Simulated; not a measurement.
# Magnetic order in a calculation of GdInPt

GdInPt (space group P6̄2m, No. 189). Collinear spins, PBEsol+U. Red arrows stand for moments up, blue ones for moments down; the arrows' direction in space is only a way to draw them. Other atoms are drawn small. Thin lines mark a cell that repeats in the calculation.

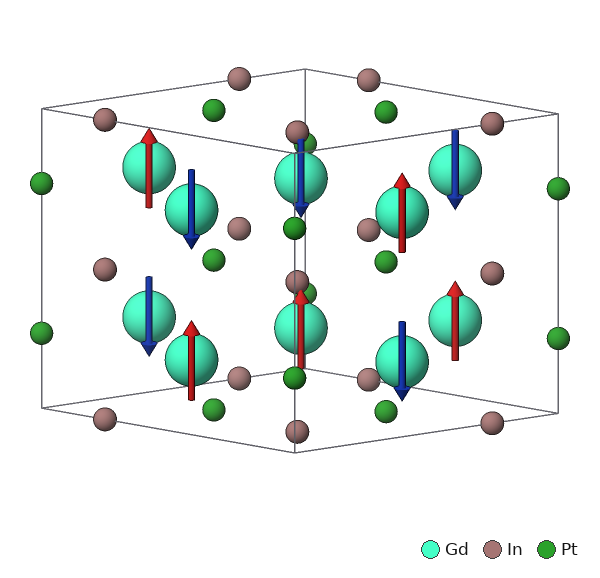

The Gd atoms carry 7.14 μB each, as the program attributes them to the atoms. Counted once each, as many moments point up as down, so the order is antiferromagnetic; the picture shows some atoms more than once. One run doesn't tell whether another order has a lower energy.

Measured cost: 4.9 min on 8 threads of Arm Neoverse N1, shared host (SCF, PBEsol+U, spin-polarised, GdInPt, 18 atoms, k-mesh 6×6×5, cutoff 420 eV).
